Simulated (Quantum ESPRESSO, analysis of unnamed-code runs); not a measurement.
# Vibrations at H_i in LiCl (Fm-3m) from displaced atoms (Quantum ESPRESSO), part 2 of 2

Aim: the highest vibrational modes at H_i in LiCl (Fm-3m), charge +1, from forces under small displacements. Model: a cell of 32 host atoms with 1 H put in.

Quantum ESPRESSO 7.5; Quantum ESPRESSO plane-wave DFT, PBE, GBRV 1.5 PBE potentials; relaxation and finite-displacement force constants of a defect supercell.

So far: The structure; Relaxation.

## 2. Relaxation (continued)

Level of this step: Quantum ESPRESSO plane-wave DFT, PBE, GBRV 1.5 PBE potentials; relaxation of all atoms of a defect supercell at fixed charge in a uniform background (Quantum ESPRESSO).

The steps of the relaxation (22 of 87):

| step | energy less that of the first step (eV) |
| --- | --- |
| 0 | 0.0000 |
| 4 | -1.5994 |
| 8 | -1.7001 |
| 12 | -1.7209 |
| 16 | -1.7310 |
| 20 | -1.7668 |
| 25 | -1.8116 |
| 29 | -1.9568 |
| 33 | -1.9946 |
| 37 | -2.0185 |
| 41 | -2.0405 |
| 45 | -2.0493 |
| 49 | -2.0666 |
| 53 | -2.0931 |
| 57 | -2.1621 |
| 61 | -2.1990 |
| 66 | -2.2214 |
| 70 | -2.2285 |
| 74 | -2.2314 |
| 78 | -2.2330 |
| 82 | -2.2340 |
| 86 | -2.2347 |

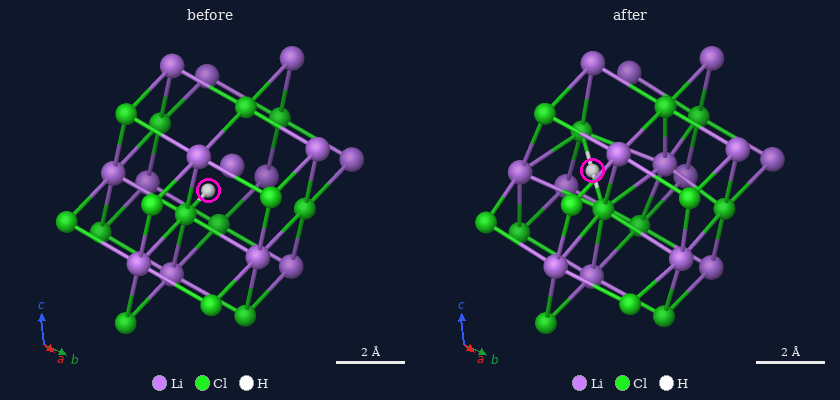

Before and after: the atoms that start within 5 Å of the centre. H33, which moves most, is ringed if it is among them.

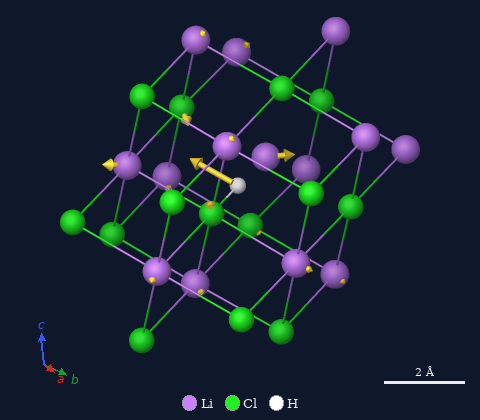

Displacements in the relaxation near the centre, scaled; the longest in the cell stands for 1.21 Å.

The atoms that moved most (Å):

| atom | dx | dy | dz | length |
| --- | --- | --- | --- | --- |
| H33 | -0.009 | -0.014 | -1.206 | 1.206 |
| Li12 | 0.293 | 0.034 | 0.313 | 0.430 |
| Li6 | -0.284 | 0.078 | -0.245 | 0.383 |
| Cl23 | -0.220 | -0.015 | 0.255 | 0.337 |
| Cl27 | 0.157 | -0.021 | -0.122 | 0.201 |
| Li16 | 0.032 | -0.014 | 0.157 | 0.161 |
| Li8 | 0.150 | 0.018 | 0.035 | 0.155 |
| Li3 | -0.018 | -0.129 | 0.052 | 0.140 |

The relaxed structure:

```xyz
33
Lattice="-5.1480 5.1480 5.1480 5.1480 -5.1480 5.1480 5.1480 5.1480 -5.1480" Properties=species:S:1:pos:R:3 pbc="T T T"
Li   -0.0009    0.0083    0.0532
Li    5.1428    2.5720   -2.6918
Li    5.1305   -0.1088    0.0450
Li    5.1224   -2.5705    2.5807
Li    2.5696    5.1525   -2.5576
Li    2.3008    2.6318   -0.2515
Li    2.5759   -0.1147    2.6029
Li    2.7209   -2.5754    5.1868
Li   -0.0203    5.1506    0.0352
Li   -0.1402    2.5736    2.6051
Li   -0.0070    0.1064    5.1850
Li    5.4285    2.6234    2.8749
Li   -2.5633    5.1552    2.6087
Li   -2.5501    2.5791    5.2076
Li    2.5638    5.2560    2.6206
Li    2.5829    2.5733    5.3073
Cl    2.5897    2.5730   -2.5709
Cl    2.5593   -0.0305    0.0257
Cl    2.5242   -2.5766    2.6486
Cl    7.7005    0.0078    0.0224
Cl   -0.0196    2.5736    0.0511
Cl    0.0047   -0.0112    2.6205
Cl    4.9413    2.5761    0.2353
Cl    5.1500   -0.0294    2.6177
Cl   -2.5497    2.5756    2.5887
Cl    2.5549    5.1734    0.0215
Cl    2.7277    2.5757    2.4451
Cl    2.5541   -0.0114    5.1674
Cl   -0.0200    7.7230    0.0474
Cl    0.0043    5.1551    2.6228
Cl    0.0430    2.5702    5.1327
Cl    0.0054    0.0269    7.7699
H     3.8328    2.5649    1.3431
```

First to last step the energy falls by 2.235 eV; the largest move, 1.21 Å, is that of H33.

## 3. Displaced atoms

Forces at +u and −u give one row of force constants by a central difference; the threshold is tighter, since small differences of forces are read.

5 atoms, the light atom and those nearest to it (Li6, Li12, Cl23, Cl27 and H33) are moved by ±0.015 Å along x, y and z, one at a time: 30 runs. The first:

File pw.in:

```
&CONTROL
  calculation = 'scf'
  prefix = 'pwscf'
  outdir = './tmp'
  pseudo_dir = './pseudo'
  tprnfor = .true.
  disk_io = 'low'
/
&SYSTEM
  ibrav = 0
  nat = 33
  ntyp = 3
  ecutwfc = 45
  ecutrho = 360
  nbnd = 88
  occupations = 'smearing'
  smearing = 'fd'
  degauss = 0.00073499
  tot_charge = 1
  nosym = .true.
/
&ELECTRONS
  conv_thr = 7d-10
  electron_maxstep = 100
  mixing_beta = 0.5
  startingpot = 'file'
  startingwfc = 'file'
/
ATOMIC_SPECIES
Li     6.9400 li_pbe_v1.4.uspp.F.UPF
Cl    35.4500 cl_pbe_v1.4.uspp.F.UPF
H      1.0080 h_pbe_v1.4.uspp.F.UPF
CELL_PARAMETERS angstrom
  -5.1480326619    5.1480326619    5.1480326619
   5.1480326619   -5.1480326619    5.1480326619
   5.1480326619    5.1480326619   -5.1480326619
ATOMIC_POSITIONS crystal
Li     0.0059740019    0.0050784733    0.0007192582
Li    -0.0116366283    0.2380557785    0.7492912057
[... 9 atom lines left out ...]
Li     0.5340249174    0.8064617269    0.7820367208
[... 10 atom lines left out ...]
Cl     0.2730522736    0.5027739312    0.7301172077
Cl     0.2513868907    0.7544366796    0.4973396406
[... 2 atom lines left out ...]
Cl     0.4876478033    0.5024079760    0.5150943732
[... 4 atom lines left out ...]
Cl     0.7572579553    0.7551680869    0.0031384638
H      0.3795688815    0.5027149142    0.6213794317
K_POINTS gamma
```

On the command line:

```bash
> OMP_NUM_THREADS=1 mpirun -n 4 pw.x -in pw.in > pw.out
```

Log:

```text
[shortened: banners, details of potentials and solvers, and blank lines are left out]
[banner, memory and clock lines left out]
     gamma-point specific algorithms are used
     bravais-lattice index     =            0
     lattice parameter (alat)  =      16.8500  a.u.
     unit-cell volume          =    3682.8198 (a.u.)^3
     number of atoms/cell      =           33
     number of atomic types    =            3
     number of electrons       =       160.00
     number of Kohn-Sham states=           88
     kinetic-energy cutoff     =      45.0000  Ry
     charge density cutoff     =     360.0000  Ry
     scf convergence threshold =      7.0E-10
     mixing beta               =       0.5000
     number of iterations used =            8  plain     mixing
     Exchange-correlation=  SLA  PW   PBX  PBC
                           (   1   4   3   4   0   0   0)
     crystal axes: (cart. coord. in units of alat)
               a(1) = (  -0.577350   0.577350   0.577350 )
[...]
The initial density is read from file :
     ./tmp/pwscf.save/charge-density
     Self-consistent Calculation
     iteration #  1     ecut=    45.00 Ry     beta= 0.50
     total energy              =    -769.85047706 Ry
     estimated scf accuracy    <       0.00788486 Ry
     iteration #  2     ecut=    45.00 Ry     beta= 0.50
[...]
total energy              =    -769.85009195 Ry
     estimated scf accuracy    <          3.1E-09 Ry
     iteration #  9     ecut=    45.00 Ry     beta= 0.50
[...]
k = 0.0000 0.0000 0.0000 (  9375 PWs)   bands (ev):
   -41.9144 -41.9113 -41.8935 -41.8821 -41.8709 -41.8700 -41.8249 -41.8220
[...]
the Fermi energy is     3.3330 ev
!    total energy              =    -769.85009195 Ry
     estimated scf accuracy    <          1.5E-10 Ry
[...]
convergence has been achieved in   9 iterations
     Forces acting on atoms (cartesian axes, Ry/au):
     atom    1 type  1   force =    -0.00008251    0.00002277   -0.00016245
[...]
Total force =     0.002415     Total SCF correction =     0.000034
```

Force on H33 when it is itself moved (eV/Å):

| move | Fx | Fy | Fz |
| --- | --- | --- | --- |
| −x | 0.0531 | 0.0044 | -0.0024 |
| +x | -0.0434 | 0.0044 | -0.0096 |
| −y | 0.0048 | 0.0321 | -0.0060 |
| +y | 0.0048 | -0.0231 | -0.0059 |
| −z | 0.0085 | 0.0044 | 0.0422 |
| +z | 0.0012 | 0.0044 | -0.0541 |

## 4. The modes

The force constants among the moved atoms are symmetrised, corrected on the diagonal by the sum over all atoms, weighted by the masses and diagonalised.

Frequencies (cm⁻¹): 72, 116, 116, 126, 129, 135, 150, 290, 295, 318, 334, 338, 711, 916, 975.

The highest, neighbours within 1.3 cm⁻¹ together:

| mode (cm⁻¹) | modes | mostly on | share |
| --- | --- | --- | --- |
| 975 | 1 | H33 | 0.98 |
| 916 | 1 | H33 | 0.95 |
| 711 | 1 | H33 | 0.98 |
| 338 | 1 | 2 Li atoms | 0.54 |
| 334 | 1 | 2 Cl atoms | 0.54 |
| 318 | 1 | 2 Li atoms | 1.00 |
| 295 | 1 | 2 Li atoms | 0.97 |
| 290 | 1 | 2 Li atoms | 0.96 |

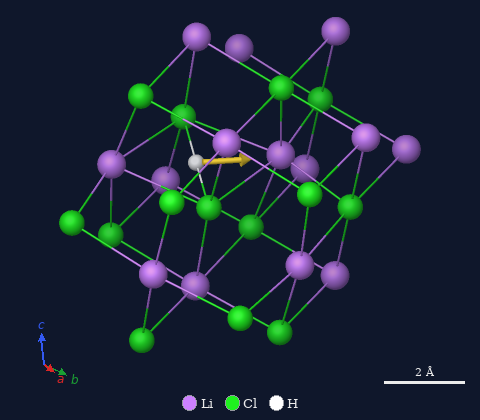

Displacements in the mode at 975 cm⁻¹; arrows are exaggerated.

With one mass changed (modes that lie mostly on that atom and can be followed):

| atom | new mass (u) | mode (cm⁻¹) | with the new mass (cm⁻¹) | old over new |
| --- | --- | --- | --- | --- |
| H33 | 2.014 | 975 | 698 | 1.398 |
| H33 | 2.014 | 916 | 665 | 1.378 |
| H33 | 2.014 | 711 | 508 | 1.399 |

## 5. Results

- atoms displaced: 5
- highest modes: 975, 916, 711, 338 cm⁻¹
- highest mode lies on: H33, share 0.98

**Reading.** The highest mode lies at 975 cm⁻¹, with a share of 0.98 on H33. In the relaxed cell the nearest neighbours of H33 are Cl27 at 1.56 Å, Cl23 at 1.57 Å and Li6 at 2.21 Å. A mass of 2.01 u on H33 moves the 975 cm⁻¹ mode to 698 cm⁻¹, a ratio of 1.398 against 1.414 for the atom alone on a fixed wall. The host's spectrum isn't part of this session; modes inside it are discrete here only because the other atoms are held. Limits: harmonic modes at zero temperature, one cell at the zone centre, and PBE's own bond lengths, which move frequencies by a few per cent; hydrogen in a bridge or a short hydrogen bond is strongly anharmonic, and modes on the outer displaced atoms depend on the cut.

[Logs are printed without paths, hosts, clocks, repeated set-up lines and the standing remarks that a program may print on its own settings, such as how far it seeks lower states.]

[Hosts, paths, dates, database ids (printed as entryN), source tags and the programs' standing remarks are cut or masked in the printed files.]
